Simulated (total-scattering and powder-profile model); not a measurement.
# When intensities mislead: texture in BaAl₂Si₂

BaAl₂Si₂ in the orthorhombic space group Cmcm, with a = 4.354 Å, b = 10.852 Å and c = 10.222 Å (computed by DFT). The lines were simulated for X-rays of 0.4959 Å, once for crystallites that point in all directions alike and once for a sample with a preferred orientation. Lines that stand closer than their width are drawn as one, and each pattern is scaled to its own strongest.

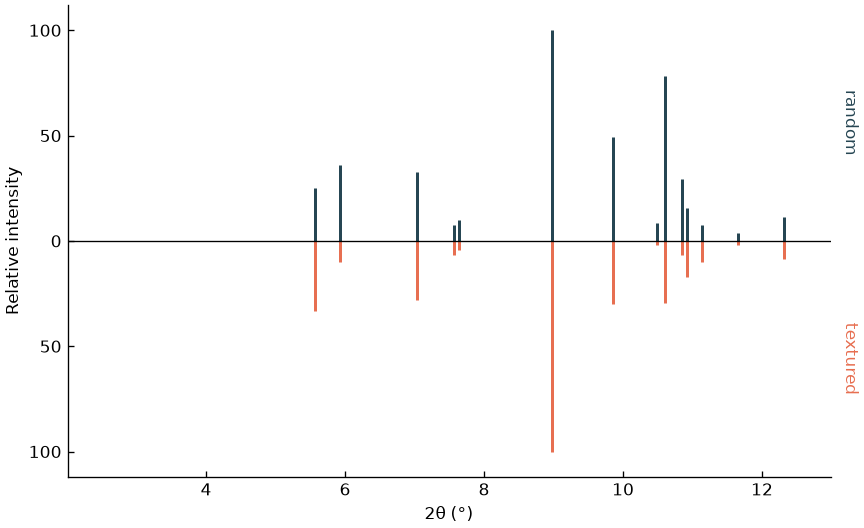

(131) at 10.6° changes most, from 78 % to 29 % of the strongest peak. The texture follows the March–Dollase function with parameter 1.5, over 1: crystallites lie mostly with (010) planes standing on the sample's surface, as needles do, and reflections of planes near to (010) lose. Positions don't change, so such a pattern still fits the lattice but not the intensities that the structure alone would give. Whether BaAl₂Si₂ takes this structure at room conditions isn't tested here.
